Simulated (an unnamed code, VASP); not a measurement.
# TaS2: VASP beside the unnamed code, part 2 of 2

Wanted: the spread between two codes on one cell, functional and k mesh.  The cell comes out of the VASP series on this material, whose earlier steps may have relaxed, scaled or displaced it; both programs get it as it stands.

VASP 6.6.1 and the unnamed code.

So far: Set-up; the unnamed code: band structure, HSE06.

## (3) VASP: band structure, HSE06

Level of this step: HSE06; plane waves and PAW (Ta_pv, S) (VASP).

The same cell, functional, mesh and smearing now go to VASP, with its own data sets and cutoff.

Lines of VASP's logs that name or quote its potential files are left out.

INCAR

```
SYSTEM = TaS2
PREC = Accurate
ENCUT = 400
EDIFF = 1E-06
NELM = 100
ISMEAR = 0
SIGMA = 0.05
LREAL = .FALSE.
ALGO = Normal
LHFCALC = .TRUE.
AEXX = 0.25
GGA = PE
HFSCREEN = 0.2
LASPH = .TRUE.
NBANDS = 29
PRECFOCK = Fast
LORBIT = 11
LWAVE = .FALSE.
LCHARG = .FALSE.
KPAR = 4
```

POSCAR

```
TaS2
1.0
    3.2957885858      0.0000000000      0.0000000000
   -1.6478942929      2.8542366408      0.0000000000
    0.0000000000      0.0000000000     12.2546584145
Ta S
2 4
Direct
    0.0000000000      0.0000000000      0.2500000000
    0.0000000000      0.0000000000      0.7500000000
    0.3333333333      0.6666666667      0.1228084195
    0.6666666667      0.3333333333      0.6228084195
    0.3333333333      0.6666666667      0.3771915805
    0.6666666667      0.3333333333      0.8771915805
```

KPOINTS

```
Automatic mesh
0
Gamma
5 5 2
0 0 0
```

KPOINTS_OPT

```
Line mode
6
Line-mode
Reciprocal
  0.00000000   0.00000000   0.00000000 GAMMA
  0.50000000   0.00000000   0.00000000 M

  0.50000000   0.00000000   0.00000000 M
  0.33333333   0.33333333   0.00000000 K

  0.33333333   0.33333333   0.00000000 K
  0.00000000   0.00000000   0.00000000 GAMMA

  0.00000000   0.00000000   0.00000000 GAMMA
  0.00000000   0.00000000   0.50000000 A

  0.00000000   0.00000000   0.50000000 A
  0.50000000   0.00000000   0.50000000 L

  0.50000000   0.00000000   0.50000000 L
  0.33333333   0.33333333   0.50000000 H

  0.33333333   0.33333333   0.50000000 H
  0.00000000   0.00000000   0.50000000 A

  0.50000000   0.00000000   0.50000000 L
  0.50000000   0.00000000   0.00000000 M

  0.33333333   0.33333333   0.00000000 K
  0.33333333   0.33333333   0.50000000 H
```

PAW data sets: Ta_pv and S (PBE family, release 64).

Launch:

```bash
$ mpirun -np 4 vasp_std
```

Numbers of over 12 decimals in the logs are rounded to 6 here.

Output:

```text
[banner, memory and clock lines left out]
running    4 mpi-ranks, on    1 nodes
 distrk:  each k-point on    1 cores,    4 groups
 distr:  one band on    1 cores,    1 groups

 POSCAR found type information on POSCAR TaS
 POSCAR found :  2 types and       6 ions
 LDA part: xc-table for (Slater+PW92), standard interpolation
 found WAVECAR, reading the header
 POSCAR, INCAR and KPOINTS ok, starting setup
 FFT: planning ... GRIDC
 FFT: planning ... GRID_SOFT
 FFT: planning ... GRID
 reading WAVECAR
 the WAVECAR file was read successfully
 initial charge from wavefunction
 entering main loop
       N       E                     dE             d eps       ncg     rms          rms(c)
DAV:   1    -0.549605174021E+02   -0.54961E+02   -0.13368E+00   636   0.638E+00    0.311E+00
DAV:   2    -0.549235698152E+02    0.36948E-01   -0.15640E-01   620   0.288E+00    0.249E+00
DAV:   3    -0.549265179831E+02   -0.29482E-02   -0.62819E-02   640   0.124E+00    0.172E+00
DAV:   4    -0.549259152544E+02    0.60273E-03   -0.54367E-03   663   0.433E-01    0.907E-01
DAV:   5    -0.549254912629E+02    0.42399E-03   -0.29828E-03   655   0.269E-01    0.494E-01
DAV:   6    -0.549256057784E+02   -0.11452E-03   -0.55685E-04   702   0.112E-01    0.302E-01
DAV:   7    -0.549255692721E+02    0.36506E-04   -0.75788E-05   656   0.549E-02    0.189E-01
DAV:   8    -0.549255714267E+02   -0.21546E-05   -0.32416E-05   666   0.293E-02    0.999E-02
DAV:   9    -0.549255694253E+02    0.20014E-05   -0.53699E-06   651   0.148E-02    0.529E-02
DAV:  10    -0.549255696173E+02   -0.19205E-06   -0.26640E-06   546   0.845E-03
   1 F= -.54925570E+02 E0= -.54923450E+02  d E =-.423958E-02
 Start KPOINTS_OPT (optional k-point list driver)
k-point batch [1-10\54]
       N       E                     dE             ncg
DAV:   1    -0.181621264839E+03   -0.10474E+05      604
DAV:   2    -0.402380983896E+04   -0.38422E+04      686
DAV:   3    -0.437703379432E+04   -0.35322E+03      691
DAV:   4    -0.440017681375E+04   -0.23143E+02      734
DAV:   5    -0.440129612802E+04   -0.11193E+01      711
DAV:   6    -0.440137371821E+04   -0.77590E-01      722
DAV:   7    -0.440138056413E+04   -0.68459E-02      670
DAV:   8    -0.440138135688E+04   -0.79275E-03      680
DAV:   9    -0.440138146509E+04   -0.10820E-03      478
DAV:  10    -0.440138148114E+04   -0.16055E-04      430
DAV:  11    -0.440138148364E+04   -0.24999E-05      422
DAV:  12    -0.440138148404E+04   -0.40255E-06      422
[...]
k-point batch [51-54\54]
       N       E                     dE             ncg
DAV:   1     0.915170134535E+04   -0.67663E+04      248
DAV:   2     0.771616239660E+04   -0.14355E+04      276
DAV:   3     0.759726884601E+04   -0.11889E+03      283
DAV:   4     0.759266574391E+04   -0.46031E+01      304
DAV:   5     0.759254017984E+04   -0.12556E+00      276
DAV:   6     0.759253580013E+04   -0.43797E-02      260
DAV:   7     0.759253559875E+04   -0.20138E-03      276
DAV:   8     0.759253557958E+04   -0.19169E-04      244
DAV:   9     0.759253557770E+04   -0.18754E-05      212
DAV:  10     0.759253557755E+04   -0.15859E-06      156
```

Parts of OUTCAR (step 3):

```text
ion  position               nearest neighbor table
   1  0.000  0.000  0.250-   3 2.46   5 2.46   3 2.46   5 2.46   3 2.46   5 2.46
   2  0.000  0.000  0.750-   4 2.46   6 2.46   4 2.46   6 2.46   4 2.46   6 2.46
   3  0.333  0.667  0.123-   1 2.46   1 2.46   1 2.46
   4  0.667  0.333  0.623-   2 2.46   2 2.46   2 2.46
   5  0.333  0.667  0.377-   1 2.46   1 2.46   1 2.46
   6  0.667  0.333  0.877-   2 2.46   2 2.46   2 2.46

  LATTYP: Found a hexagonal cell.
 ALAT       =     3.2957885858
 C/A-ratio  =     3.7182780677

 Subroutine GETGRP returns: Found 24 space group operations
 (whereof 12 operations were pure point group operations)

The static configuration has the point symmetry D_3d.
 The point group associated with its full space group is D_6h.

 Found     10 irreducible k-points:

   k-points           NKPTS =     10   k-points in BZ     NKDIM =     50   number of bands    NBANDS=     29

   dimension x,y,z NGX =    24 NGY =   24 NGZ =   80
   dimension x,y,z NGXF=    48 NGYF=   48 NGZF=  160

   ENCUT  =  400.0 eV  29.40 Ry    5.42 a.u.   5.37  5.37 19.98*2*pi/ulx,y,z

   NELECT =      46.0000    total number of electrons

 k-points in reciprocal lattice and weights: Automatic mesh
   0.00000000  0.00000000  0.00000000       0.020
   0.20000000  0.00000000  0.00000000       0.120
   0.40000000  0.00000000  0.00000000       0.120
   0.20000000  0.20000000  0.00000000       0.120
   0.40000000  0.20000000  0.00000000       0.120
   0.00000000  0.00000000  0.50000000       0.020
   0.20000000  0.00000000  0.50000000       0.120
   0.40000000  0.00000000  0.50000000       0.120
   0.20000000  0.20000000  0.50000000       0.120
   0.40000000  0.20000000  0.50000000       0.120

  exchange ACFDT corr.  =         0.00000000  see jH, gK, PRB 81, 115126

 average (electrostatic) potential at core
       1 -33.4964       2 -33.4964       3 -82.8350       4 -82.8350       5 -82.8350
       6 -82.8350

 E-fermi :   4.8507

 k-point     1 :       0.0000    0.0000    0.0000
  band No.  band energies     occupation
    ...
     18       2.8173      2.00000
     19       2.8173      2.00000
     20       2.8527      2.00000
     21       2.8527      2.00000
     22       3.7991      2.00000
     23       5.4717      0.00000
     24       6.6408      0.00000
     25       8.3369      0.00000
     26       8.3370      0.00000
     27       8.5187      0.00000
    ...

 k-point     2 :       0.2000    0.0000    0.0000
  band No.  band energies     occupation
    ...
     18       2.0099      2.00000
     19       2.0700      2.00000
     20       2.0955      2.00000
     21       2.4248      2.00000
     22       3.6295      2.00000
     23       4.8855      0.32382
     24       5.2293      0.00000
     25       7.8096      0.00000
     26       8.1952      0.00000
     27       8.4490      0.00000
    ...

 k-point     3 :       0.4000    0.0000    0.0000
  band No.  band energies     occupation
    ...
     20       2.6532      2.00000
     21       2.8626      2.00000
     22       3.0868      2.00000
     23       3.9181      2.00000
     24       4.2207      2.00000
     25       8.6777      0.00000
     26       8.7019      0.00000
     27       8.8233      0.00000
     28       9.2195      0.00000
     29       9.3940      0.00000

  energy-cutoff  :      400.00
  volume of cell :      115.28
      direct lattice vectors                 reciprocal lattice vectors
     3.295788586  0.000000000  0.000000000     0.303417520  0.175178187  0.000000000
    -1.647894293  2.854236641  0.000000000     0.000000000  0.350356374  0.000000000
     0.000000000  0.000000000 12.254658414     0.000000000  0.000000000  0.081601622

 POSITION                                       TOTAL-FORCE (eV/Angst)
 -----------------------------------------------------------------------------------
      0.00000      0.00000      3.06366        -0.000000      0.000000     -0.000000
      0.00000      0.00000      9.19099         0.000000     -0.000000     -0.000000
     -0.00000      1.90282      1.50498         0.000000      0.000000      0.266335
      1.64789      0.95141      7.63230        -0.000000     -0.000000      0.266335
     -0.00000      1.90282      4.62235         0.000000      0.000000     -0.266335
      1.64789      0.95141     10.74968        -0.000000     -0.000000     -0.266335
 -----------------------------------------------------------------------------------
    total drift:                               -0.000011     -0.000006      0.000048

  FREE ENERGIE OF THE ION-ELECTRON SYSTEM (eV)
  ---------------------------------------------------
  free  energy   TOTEN  =       -54.9255696173 eV

  energy  without entropy=      -54.9213300351  energy(sigma->0) =      -54.92344983

 total charge
# of ion       s       p       d       tot
------------------------------------------
    1        0.300   6.238   2.263   8.801
    2        0.300   6.238   2.263   8.801
    3        1.348   2.401   0.000   3.749
    4        1.348   2.401   0.000   3.749
    5        1.348   2.401   0.000   3.749
    6        1.348   2.401   0.000   3.749
--------------------------------------------------
tot          5.992  22.080   4.527  32.600

[... 3 further parts left out ...]
```

## (4) Comparison

Known differences besides the PAW data sets themselves: exact exchange at q = 0 is treated differently, which shows on coarse meshes; VASP keeps PBE cores, the unnamed code makes them for the functional; the data sets hold 50 valence electrons in the unnamed code (default PAW (the set named soft_2) files) and 46 in VASP; the cutoff is 420 eV in the unnamed code and 400 eV in VASP; VASP takes a coarser grid for exact exchange (PRECFOCK = Fast). Total energies have different zeros and are not compared.

Forces (eV/Å; atoms numbered as in POSCAR):

| atom | unnamed code x, y, z | VASP x, y, z |
| --- | --- | --- |
| Ta1 | 0.000, 0.000, 0.000 | 0.000, 0.000, 0.000 |
| Ta2 | 0.000, 0.000, 0.000 | 0.000, 0.000, 0.000 |
| S3 | 0.000, 0.000, 0.212 | 0.000, 0.000, 0.266 |
| S4 | 0.000, 0.000, 0.212 | 0.000, 0.000, 0.266 |
| S5 | 0.000, 0.000, -0.212 | 0.000, 0.000, -0.266 |
| S6 | 0.000, 0.000, -0.212 | 0.000, 0.000, -0.266 |

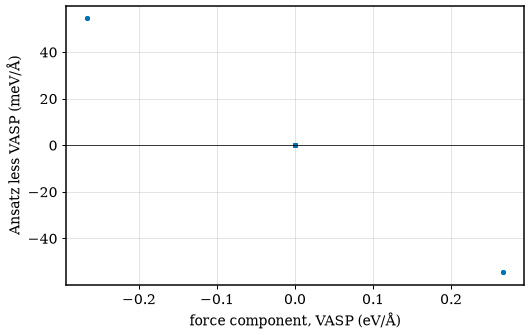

Difference of the force components against their size.

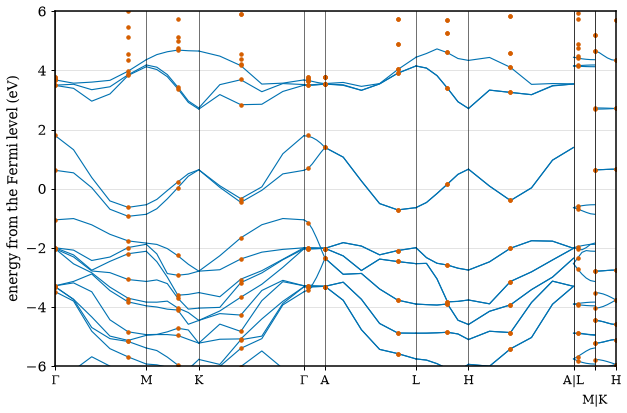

Bands from VASP (lines) and levels from the unnamed code (dots). Dots without a line are higher empty bands that the VASP plot leaves out.

The forces differ by 26 meV/Å r.m.s., which is 20.5 % of the r.m.s. force of 0.13 eV/Å (both taken over all components). Levels from 3 eV below to 2 eV above the Fermi level differ by 11 meV r.m.s. and 30 meV at most; each VASP level is matched to the nearest of the unnamed code, which flatters the figure a little.

## (5) Further runs

The difference is large enough to ask for its cause, so further runs change the set-up of one program at a time, as the table lists.

| run | r.m.s. force difference (meV/Å) |
| --- | --- |
| as above | 26 |
| cores kept as stored, as VASP does | 4.4 |
| norm-conserving potentials (cutoff 789 eV) | 65 |

Wall times of the further runs, in the table's order: the unnamed code 59 s and the unnamed code 76 s, on 4 threads of Arm Neoverse V2, shared host.

## (6) Outcome

| Quantity | Value |
| --- | --- |
| r.m.s. force difference (band structure, HSE06) | 26 meV/Å |

What this shows: The r.m.s. force difference is 26 meV/Å (band structure, HSE06), beyond the 12 meV/Å picked in this series as the mark of a large difference. For band structure, HSE06: with cores kept as stored, as VASP does the r.m.s. force difference shrinks in size, from 26 to 4.4 meV/Å. 1 further run on this material is not shown. How closely two codes agree says nothing of how well the functional describes the real material.

[Lines on the potential files, build, host, timing and source positions are cut from VASP's logs without a mark.]

[Logs are printed without paths, hosts, clocks, repeated set-up lines and the standing remarks that a program may print on its own settings, such as how far it seeks lower states.]

[Hosts, paths, dates, database ids (printed as entryN), source tags and the programs' standing remarks are cut or masked in the printed files.]
